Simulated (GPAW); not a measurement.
# Optical response of AlAs

Aim: the dielectric function of AlAs, and the optical constants that follow from it.

Program: GPAW 26.7.0. Level of theory: DFT, LDA, plane-wave PAW (GPAW data sets), scalar-relativistic, RPA, optical limit. Results are calculated unless marked as measured.

### Step 1. The starting structure

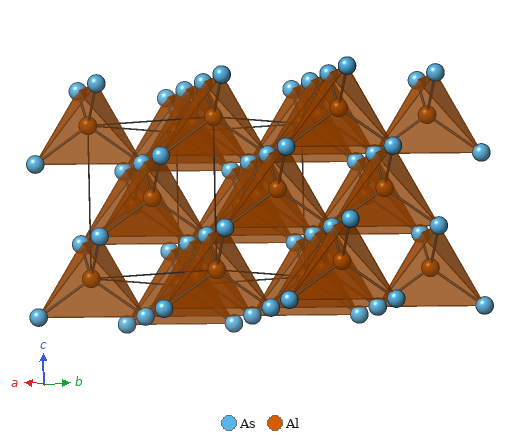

Start, viewed from a free direction; arsenic blue, aluminium orange. 1×2×1 cells are drawn. This picture shows the conventional cell, with its axes. Some periodic images of atoms are drawn too.

### Step 2. Ground state

The self-consistent density comes first; it also tells whether there is a gap, which decides the occupations and the need for a Drude term.

This step: DFT, LDA, plane-wave PAW (GPAW data sets), scalar-relativistic, ground state (GPAW 26.7.0).

Contents of gs.py:

```python
from ase import Atoms
from ase.dft.bandgap import bandgap
from gpaw import GPAW, PW, FermiDirac

atoms = Atoms(['As', 'Al'],
              cell=[[0.000000000000, 2.830400000000, 2.830400000000],
                    [2.830400000000, 0.000000000000, 2.830400000000],
                    [2.830400000000, 2.830400000000, 0.000000000000]],
              scaled_positions=[[0.750000000000, 0.750000000000, 0.750000000000],
                                [0.000000000000, 0.000000000000, 0.000000000000]],
              pbc=[True, True, True])
atoms.calc = GPAW(mode=PW(500), xc='LDA', kpts={'size': (7, 7, 7), 'gamma': True},
                  occupations=FermiDirac(0.05), maxiter=150, txt='gs.txt')
print('energy (eV)', atoms.get_potential_energy())
print('Fermi level (eV)', atoms.calc.get_fermi_level())
print('valence electrons', atoms.calc.get_number_of_electrons())
print('gap (eV)', bandgap(atoms.calc, output=None)[0])
print('direct gap (eV)', bandgap(atoms.calc, direct=True, output=None)[0])
atoms.calc.write('gs.gpw')
```

Started as:

```console
OMP_NUM_THREADS=1 python gs.py
```

Numbers of over 12 decimals in the logs are rounded to 6 here.

Output:

```text
__  _  _
 | _ |_)|_||  |
 |__||  | ||/\| - 26.7.0

Versions:
  Python: 3.12.14
  ASE:    3.29.0
  Numpy:  2.5.5
  Scipy:  1.18.1
  Libxc:  7.0.0

Input parameters:
  mode=PW(ecut=500.0),
  kpts=MonkhorstPack(size=(7, 7, 7), gamma=True),
  maxiter=150,
  occupations=Occupations(name='fermi-dirac', width=0.05, fixmagmom=False),
  xc=XC(name='LDA')

Diagonalizing LCAO Hamiltonian
Converting LCAO to pw mode

                    As

       Al

Atoms  # Å, Bohr magnetons
|   | symbol |        x |        y |        z |    initial magnetic moments |
| 0 |     As | 4.245600 | 4.245600 | 4.245600 | ( 0.0000,  0.0000,  0.0000) |
| 1 |     Al | 0.000000 | 0.000000 | 0.000000 | ( 0.0000,  0.0000,  0.0000) |

Unit cell  # Å
| periodic |        x |        y |        z |  lengths |    angles |
|      yes | 0.000000 | 2.830400 | 2.830400 | 4.002790 | 60.000000 |
|      yes | 2.830400 | 0.000000 | 2.830400 | 4.002790 | 60.000000 |
|      yes | 2.830400 | 2.830400 | 0.000000 | 4.002790 | 60.000000 |

Number of symmetries: 24
Symmetry operations  # r_c * U_cc + t_c -> r_c
|    | kind |            matrix            |
|  0 |  E   |  1, 0, 0,  0, 1, 0,  0, 0, 1 |
|  1 |  σ   |  1, 0, 0,  0, 0, 1,  0, 1, 0 |
|  2 |  σ   |  1, 0,-1,  0, 1,-1,  0, 0,-1 |
|  3 |  C3  |  1, 0,-1,  0, 0,-1,  0, 1,-1 |
|  4 |  C3  |  1,-1, 0,  0,-1, 1,  0,-1, 0 |
|  5 |  σ   |  1,-1, 0,  0,-1, 0,  0,-1, 1 |
|  6 |  σ   |  0, 1, 0,  1, 0, 0,  0, 0, 1 |
|  7 |  C3  |  0, 1, 0,  0, 0, 1,  1, 0, 0 |
|  8 |  C2  |  0, 1,-1,  1, 0,-1,  0, 0,-1 |
|  9 |  S4  |  0, 1,-1,  0, 0,-1,  1, 0,-1 |
| 10 |  C3  |  0, 0, 1,  1, 0, 0,  0, 1, 0 |
| 11 |  σ   |  0, 0, 1,  0, 1, 0,  1, 0, 0 |
| 12 |  S4  |  0, 0,-1,  1, 0,-1,  0, 1,-1 |
| 13 |  C3  |  0, 0,-1,  0, 1,-1,  1, 0,-1 |
| 14 |  S4  |  0,-1, 1,  1,-1, 0,  0,-1, 0 |
| 15 |  C2  |  0,-1, 1,  0,-1, 0,  1,-1, 0 |
| 16 |  C3  |  0,-1, 0,  1,-1, 0,  0,-1, 1 |
| 17 |  S4  |  0,-1, 0,  0,-1, 1,  1,-1, 0 |
| 18 |  S4  | -1, 1, 0, -1, 0, 1, -1, 0, 0 |
| 19 |  C3  | -1, 1, 0, -1, 0, 0, -1, 0, 1 |
| 20 |  C3  | -1, 0, 1, -1, 1, 0, -1, 0, 0 |
| 21 |  S4  | -1, 0, 1, -1, 0, 0, -1, 1, 0 |
| 22 |  σ   | -1, 0, 0, -1, 1, 0, -1, 0, 1 |
| 23 |  C2  | -1, 0, 0, -1, 0, 1, -1, 1, 0 |

BZ-sampling:
  Number of BZ points: 343
  Number of IBZ points: 20

  Monkhorst-Pack size: [7, 7, 7]
  Monkhorst-Pack shift: [0, 0, 0]

K-points  # in reciprocal-cell coordinates
|     |                                coordinates |     weight |
|   0 | (  0.00000000,   0.00000000,   0.00000000) | 0.00291545 |
|   1 | (  0.14285714,   0.14285714,   0.00000000) | 0.01749271 |
|   2 | (  0.14285714,   0.14285714,   0.14285714) | 0.02332362 |
|   3 | (  0.28571429,   0.14285714,   0.14285714) | 0.03498542 |
|   4 | (  0.28571429,   0.28571429,   0.00000000) | 0.01749271 |
|   5 | (  0.28571429,   0.28571429,   0.14285714) | 0.06997085 |
|   6 | (  0.28571429,   0.28571429,   0.28571429) | 0.02332362 |
|   7 | (  0.42857143,  -0.28571429,  -0.28571429) | 0.03498542 |
|   8 | (  0.42857143,   0.28571429,  -0.42857143) | 0.13994169 |
|   9 | (  0.42857143,   0.28571429,  -0.28571429) | 0.06997085 |
| ... |                                            |            |
|  19 | (  0.42857143,   0.42857143,   0.42857143) | 0.02332362 |

Plane wave coefficients: 1173
Cutoff: 500.0 eV

Spin-components: 1 (collinear spins)
Bands:           8
Projectors:      10
Spin-degeneracy: 2
Datatype:        complex128

Parallelization:
  kpt:    1
  domain: 1
  band:   1

Density:
  Valence electrons: 8.0
  Components: 1
  Grid points: [21 21 21]
  Charge: 0.0  # |e|

Potential:
  Grid points: [21 21 21]

species:
  As:
    name:    Arsenic
    id:
    Z:       33.0
    valence: 5
    core:    28
    charge:  0.0  # [|e|]
    compensation charges:
      type: gauss
      rc: 0.33  # [Å]
      lmax: 2
    cutoffs:
      filter: 1.87  # [Å]
      core: 2.96  # [Å]
    projectors
    | kind |    occ | energy [eV] | rcut [Å] |
    |   4s |  2.000 |     -14.691 |    1.058 |
    |   4p |  3.000 |      -5.342 |    1.058 |
    |    s |        |      12.520 |    1.058 |
    |    p |        |      21.869 |    1.058 |
    |    d |        |       0.000 |    1.058 |

    Using partial waves for As as LCAO basis

  Al:
    name:    Aluminium
    id:
    Z:       13.0
    valence: 3
    core:    10
    charge:  0.0  # [|e|]
    compensation charges:
      type: gauss
      rc: 0.34  # [Å]
      lmax: 2
    cutoffs:
      filter: 1.91  # [Å]
      core: 2.36  # [Å]
    projectors
    | kind |    occ | energy [eV] | rcut [Å] |
    |   3s |  2.000 |      -7.830 |    1.085 |
    |   3p |  1.000 |      -2.783 |    1.085 |
    |    s |        |      19.382 |    1.085 |
    |    p |        |      24.428 |    1.085 |
    |    d |        |       0.000 |    1.085 |

    Using partial waves for Al as LCAO basis

Reference energy: -67998.329131  # eV

eigensolver:
  PPCG
  Converge bands: occupied
  niter=2

density mixing:
  MSR1-Mixer
  Pratt-step length: 0.05
  Maximum mixing coefficient: 0.75
  Old densities: 10
  SVD Regularization: 0.005
  Good broyden scale: 1.0
  Trust region scale: 1.0
  Backstep threshold: 4.0
  History deletion threshold: 6.0
  Fourier metric: weight=20.0, sigma=0.015

occupation numbers:
  Fermi-Dirac:
    width: 0.0500  # eV

poisson solver:
  ecut: 4000.0  # eV

xc functional:
  name: None

convergence criteria:
- Maximum [total energy] change in last 3 cyles: 0.0005 eV / valence electron
- Maximum integral of absolute [dens]ity change: 0.0001 electrons / valence electron
- Maximum integral of absolute [eigenst]ate change: 4e-08 eV^2 / valence electron
maximum number of iterations: 150

SCF iterations
|iter     |      energy | eigst |  dens |
|iter:   1||  -10.710372 | -0.41 |       |
|iter:   2||  -10.676240 | -2.52 | -0.82 |
|iter:   3||  -10.503754 | -1.91 | -0.85 |
|iter:   4||  -10.500598 | -3.45 | -1.49 |
|iter:   5||  -10.500359c| -4.46 | -2.05 |
|iter:   6||  -10.500351c| -5.81 | -2.83 |
|iter:   7||  -10.500352c| -7.27 | -3.67 |
|iter:   8||  -10.500352c| -7.51c| -4.10c|

Converged in 8 steps
SCF loop duration: 3.364 s (0.420 s/step)
Energy contributions relative to reference atoms: (reference = -67998.329131)

Energy contributions:
  Kinetic:          19.569179
  Coulomb:         -17.488460
  Zero:             -0.008278
  External:          0.000000
  Xc:              -12.572792
  Entropy:          -0.000000
  Spinorbit:         0.000000
  ----------------------------
  Free energy:     -10.500352
  Extrapolated:    -10.500352

dipole moment: (-6.431264, -6.431264, -6.431264)  # |e|*Ang

Fermi level: 4.781
Eigenvalues  # (at kpt = [0.000, 0.000, 0.000])
| band index |      eig [eV] | occ [0-2] |
|          0 |        -7.838 |     2.000 |
|          1 |         4.068 |     2.000 |
|          2 |         4.068 |     2.000 |
|          3 |         4.068 |     2.000 |
|          4 |         5.937 |     0.000 |
|          5 |         8.329 |     0.000 |
|          6 |         8.329 |     0.000 |
|          7 |         8.329 |     0.000 |

Gap: 1.453 eV
Transition (v -> c):
  (s=0, k=0, n=3, [0.00, 0.00, 0.00]) -> (s=0, k=16, n=4, [0.43, 0.43, 0.00])
Direct/indirect transitions are different
Direct gap: 1.869 eV
Transition at: (s=0, k=0, n=3, [0.00, 0.00, 0.00])

--- standard output ---
energy (eV) -10.500352
Fermi level (eV) 4.780619
valence electrons 8.0
gap (eV) 1.453331
direct gap (eV) 1.868912
```

It took 4.7 s on 1 thread of Arm Neoverse V1, shared host; peak memory 0.13 GiB.

Numbers from this step:

* energy: -10.50 eV
* Fermi energy: 4.781 eV
* gap on the k-mesh: 1.453 eV
* direct gap on the mesh: 1.869 eV
* electrons: 8

There is a gap, 1.45 eV on this mesh (points off the mesh can give less), so no carriers' term is needed.

### Step 3. Bands for the response

At the fixed density, many empty bands are solved on the mesh of the response, since the spectrum sums over them.

This step: DFT, LDA, plane-wave PAW (GPAW data sets), scalar-relativistic, bands at fixed density (GPAW 26.7.0).

Contents of nscf.py:

```python
from ase.dft.bandgap import bandgap
from gpaw import GPAW, FermiDirac

calc = GPAW('gs.gpw').fixed_density(kpts={'size': (11, 11, 11), 'gamma': True}, nbands=33, convergence={'bands': 27},
                                    occupations=FermiDirac(0.001), txt='nscf.txt')
print('gap (eV)', bandgap(calc, output=None)[0])
print('direct gap (eV)', bandgap(calc, direct=True, output=None)[0])
print('top band over the Fermi level (eV)', min(calc.get_eigenvalues(kpt=k)[26] for k in range(len(calc.get_ibz_k_points()))) - calc.get_fermi_level())
calc.write('full.gpw', mode='all')
```

Started as:

```console
OMP_NUM_THREADS=1 python nscf.py
```

Output:

```text
Diagonalizing LCAO Hamiltonian
Converting LCAO to pw mode
convergence criteria:
- Maximum integral of absolute [eigenst]ate change: 4e-08 eV^2 / valence electron
maximum number of iterations: 150

SCF iterations
|iter     |      energy | eigst |  dens |
|iter:   1||             | +3.53 |       |
|iter:   2||             | +1.80 |       |
|iter:   3||             | -0.26 |       |
|iter:   4||             | -1.62 |       |
|iter:   5||             | -3.08 |       |
|iter:   6||             | -4.21 |       |
|iter:   7||             | -5.50 |       |
|iter:   8||             | -6.47 |       |
|iter:   9||             | -7.14 |       |
|iter:  10||             | -7.69c|       |
SCF steps: 10
  __  _  _
 | _ |_)|_||  |
 |__||  | ||/\| - 26.7.0

Versions:
  Python: 3.12.14
  ASE:    3.29.0
  Numpy:  2.5.5
  Scipy:  1.18.1
  Libxc:  7.0.0

Input parameters:
  mode=PW(ecut=500.0),
  convergence={'bands': 27},
  gpts=array([21, 21, 21]),
  kpts=MonkhorstPack(size=(11, 11, 11), gamma=True),
  maxiter=150,
  nbands=33,
  occupations=Occupations(name='fermi-dirac', width=0.001, fixmagmom=False),
  parallel={},
  xc=XC(name='LDA')

--- standard output ---
gap (eV) 1.387249
direct gap (eV) 1.868912
top band over the Fermi level (eV) 27.490525
```

Wall time 45 s (1 thread); peak memory 0.18 GiB.

Numbers from this step:

- gap on the k-mesh: 1.387 eV

### Step 4. Dielectric function, RPA

Local fields let the induced charge screen the field inside the cell, which as a rule lowers ε, most along directions where the density is uneven.

This step: DFT, LDA, plane-wave PAW (GPAW data sets), scalar-relativistic, RPA, optical limit (GPAW 26.7.0).

Contents of df.py:

```python
from gpaw.response.df import DielectricFunction

df = DielectricFunction('full.gpw', frequencies={'type': 'nonlinear', 'domega0': 0.03, 'omega2': 8},
                        ecut=50,
                        eta=0.15,
                        nbands=27,
                        txt='df.txt')
for direction in ['x']:
    df.get_dielectric_function(xc='RPA', direction=direction, filename=f'df_{direction}.csv')
```

Started as:

```console
OMP_NUM_THREADS=1 python df.py
```

Output:

```text
Using integrator: PointIntegrator
NonLinearFrequencyDescriptor(from 0.000 to 47.611 eV, 459 points)
Nonperiodic BCs:  [False False False]
Using integrator: PointIntegrator
NonLinearFrequencyDescriptor(from 0.000 to 47.611 eV, 459 points)
Nonperiodic BCs:  [False False False]

Calculating chi0 body with:
    Ground state adapter containing:
    Number of spins: 1
    Number of kpoints: 1331
    Number of irreducible kpoints: 56
    Number of completely occupied states: 4
    Number of partially occupied states: 4

    Linear response parametrization:
    q_c: [0.0, 0.0, 0.0]
    Number of frequency points: 459
    Planewave cutoff: 50.0
    Number of bands: 27
    Number of planewaves: 27
    Broadening (eta): 0.15

Integrating chi0 body.

Symmetries of q_c:
    Direct symmetries (Uq -> q): 24
    Indirect symmetries (TUq -> q): 24
In total 48 allowed symmetries.

56 groups of equivalent kpoints. 95.792637% reduction.

Integral kind: spectral function

Calculating chi0 optical extensions with:
    Ground state adapter containing:
    Number of spins: 1
    Number of kpoints: 1331
    Number of irreducible kpoints: 56
    Number of completely occupied states: 4
    Number of partially occupied states: 4

    Linear response parametrization:
    Number of frequency points: 459
    Planewave cutoff: 50.0
    Number of bands: 27
    Number of planewaves: 27
    Broadening (eta): 0.15
Integrating chi0 head and wings.

Symmetries of q_c:
    Direct symmetries (Uq -> q): 24
    Indirect symmetries (TUq -> q): 24
In total 48 allowed symmetries.

56 groups of equivalent kpoints. 95.792637% reduction.

Integral kind: spectral function wings
```

It took 5.5 s on 1 thread; peak memory 0.21 GiB.

Read-outs, printed or worked out from the files:

| Quantity | Value |
| --- | --- |
| electronic dielectric constant ε∞, mean over x, y and z (by symmetry where fewer were run) | 9.232 |
| main peak of Im epsilon, first axis | 4.172 eV |

Some rows of df_x.csv (energy; Re and Im without local fields; Re and Im with them):

```text
0.000000, 10.304898, -0.000000, 9.232363, -0.000000
0.429336, 10.411603, 0.076405, 9.326330, 0.067337
0.878195, 10.775945, 0.174961, 9.647924, 0.154836
1.347938, 11.547979, 0.350839, 10.334347, 0.314835
1.840057, 12.830200, 1.249957, 11.454760, 1.192409
2.356191, 15.588623, 1.921425, 13.869504, 1.754803
2.898142, 17.141932, 8.795664, 15.044020, 8.039275
3.467895, 16.907917, 13.336794, 14.118531, 11.485989
4.067647, 10.688157, 27.068463, 10.459967, 21.391801
4.699832, -0.364215, 15.859060, 0.203624, 13.042982
5.367152, -5.820405, 13.556887, -3.789499, 11.835706
6.072622, -4.193160, 7.055905, -3.189080, 5.878589
6.819608, -3.815177, 5.147055, -2.644004, 4.637087
7.611886, -3.478093, 3.551628, -2.524187, 3.318361
8.453705, -2.584640, 2.101452, -2.016335, 2.075192
9.349861, -2.260833, 1.323727, -1.945095, 1.560430
10.305790, -1.738352, 0.858987, -1.554417, 1.098067
11.327680, -1.251523, 0.581118, -1.177044, 0.784248
12.422601, -0.741769, 0.395375, -0.676846, 0.474376
13.598673, -0.329706, 0.348781, -0.246950, 0.339322
```

Values under the direct gap are tails of Lorentzian lines. Table of Im ε, E ∥ x by photon energy; read off at these points:

| photon energy (eV) | Im ε, E ∥ x |
| --- | --- |
| 0.0 | 0 |
| 1.0 | 0.186 |
| 2.0 | 1.09 |
| 3.0 | 8.33 |
| 4.0 | 19.2 |
| 4.2 | 23.3 |
| 5.0 | 13.6 |
| 6.0 | 5.81 |
| 7.0 | 4.78 |
| 8.0 | 2.83 |
| 9.0 | 2.15 |
| 10.0 | 1.69 |
| 11.0 | 0.995 |
| 12.0 | 0.630 |
| 13.0 | 0.423 |

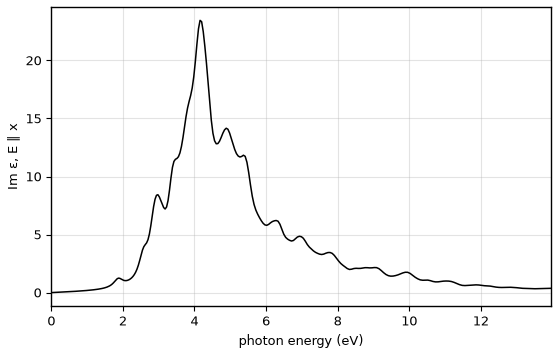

Im ε, E ∥ x, plotted against photon energy.

Re ε, E ∥ x against photon energy:

| photon energy (eV) | Re ε, E ∥ x |
| --- | --- |
| 0 | 9.23 |
| 1 | 9.78 |
| 2 | 11.6 |
| 3 | 13.5 |
| 4 | 11.8 |
| 5 | -2.35 |
| 6 | -3.56 |
| 7 | -3.08 |
| 8 | -3.00 |
| 9 | -1.81 |
| 10 | -1.65 |
| 11 | -1.09 |
| 12 | -0.790 |
| 13 | -0.479 |

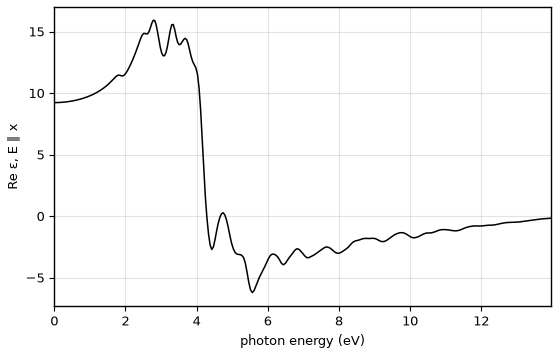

Re ε, E ∥ x, plotted against photon energy.

The refractive index n and extinction k by photon energy:

| photon energy (eV) | n | k |
| --- | --- | --- |
| 0 | 3.04 | 0 |
| 1 | 3.13 | 0.0297 |
| 2 | 3.41 | 0.159 |
| 3 | 3.83 | 1.09 |
| 4 | 4.14 | 2.31 |
| 5 | 2.39 | 2.84 |
| 6 | 1.28 | 2.28 |
| 7 | 1.14 | 2.09 |
| 8 | 0.750 | 1.89 |
| 9 | 0.707 | 1.52 |
| 10 | 0.596 | 1.42 |
| 11 | 0.439 | 1.13 |
| 12 | 0.332 | 0.949 |
| 13 | 0.283 | 0.748 |

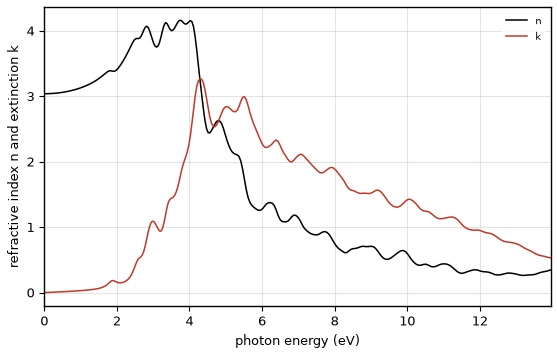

Refractive index n and extinction k against photon energy.

The reflectivity at normal incidence, E ∥ x has structure finer than the step of the table below, so its rows give means over 1 eV, whole bins alone (the curve runs from 0 to 14.0 eV). Peaks (eV: height): 4.3: 54.9, 5.6: 59.0, 8.1: 55.8, 9.3: 53.9, 10.3: 55.3, 11.5: 57.9, 12.4: 53.9.

Table of reflectivity at normal incidence, E ∥ x by photon energy; means over each step:

| photon energy (eV) | reflectivity at normal incidence, E ∥ x (%) |
| --- | --- |
| 1 | 26.7 |
| 2 | 30.8 |
| 3 | 37.8 |
| 4 | 48.4 |
| 5 | 50.4 |
| 6 | 53.1 |
| 7 | 50.2 |
| 8 | 51.8 |
| 9 | 48.6 |
| 10 | 49.2 |
| 11 | 51.9 |
| 12 | 51.7 |
| 13 | 48.6 |

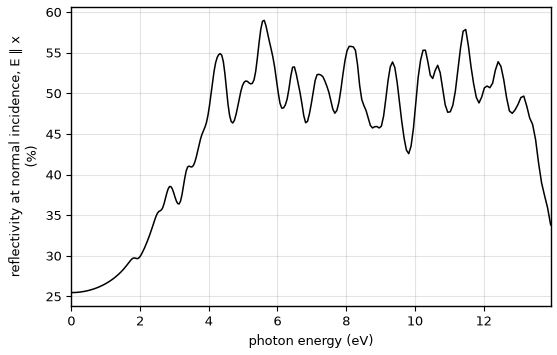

Reflectivity at normal incidence, E ∥ x against photon energy.

Values under the direct gap are tails of Lorentzian lines. Table of loss function −Im 1/ε at q → 0, E ∥ x by energy loss; read off at these points:

| energy loss (eV) | loss function −Im 1/ε at q → 0, E ∥ x |
| --- | --- |
| 0 | 0 |
| 1 | 0.00194 |
| 2 | 0.00803 |
| 3 | 0.0332 |
| 4 | 0.0378 |
| 5 | 0.0716 |
| 6 | 0.125 |
| 7 | 0.148 |
| 8 | 0.166 |
| 9 | 0.272 |
| 10 | 0.302 |
| 11 | 0.455 |
| 12 | 0.617 |
| 13 | 1.04 |

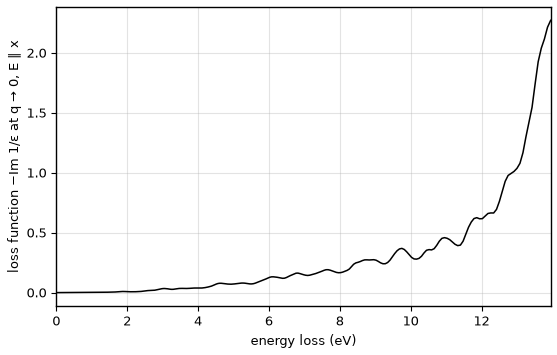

Loss function −Im 1/ε at q → 0, E ∥ x, plotted against energy loss.

Optical constants at common wavelengths, from n + ik = √ε:

| wavelength (nm) | n | k | R (%) | 1/α |
| --- | --- | --- | --- | --- |
| 1064 | 3.16 | 0.037 | 27.0 | 2.3 µm |
| 800 | 3.29 | 0.071 | 28.5 | 893 nm |
| 532 | 3.70 | 0.218 | 33.2 | 194 nm |
| 405 | 3.76 | 1.052 | 36.7 | 31 nm |
| 365 | 4.10 | 1.336 | 41.0 | 22 nm |
| 308 | 4.15 | 2.401 | 48.6 | 10 nm |
| 248 | 2.39 | 2.839 | 51.1 | 7.0 nm |

Below the direct gap, k and the depth come from the tails of the Lorentzian lines, not from transitions.

Rows near the edge hang on the gap, which this functional as a rule makes too small, and phonon-assisted absorption is left out.

### Step 5. Summary of results

| Quantity | Value |
| --- | --- |
| electronic dielectric constant ε∞, mean over x, y and z (by symmetry where fewer were run) (RPA) | 9.23 |
| main peak of Im epsilon, first axis | 4.17 eV |

What this shows: At this level (LDA, RPA) AlAs has ε∞ = 9.23 and n = 3.09 at 1550 nm, and Im ε peaks at 4.2 eV. On the mesh the gap is 1.39 eV and the least direct gap 1.87 eV, so on this mesh the band edges lie at different points. Local fields change the static value along x from 10.30 to 9.23 (-10 %). Distinct maxima of Im ε, read by a parabola through the highest points, lie at 2.97 eV (8.4), 4.17 eV (24) and 4.89 eV (14). Excitons and phonon-assisted transitions are missing; LDA gaps are as a rule too small, which pulls the onset down and ε∞ up. The sum runs over mesh points, so small or evenly spaced maxima can still be ripples of the mesh.

[Machine, clock and banner lines and Python warnings are left out of the logs.]

[Logs are printed without paths, hosts, clocks, repeated set-up lines and the standing remarks that a program may print on its own settings, such as how far it seeks lower states.]

[Hosts, paths, dates, database ids (printed as entryN), source tags and the programs' standing remarks are cut or masked in the printed files.]
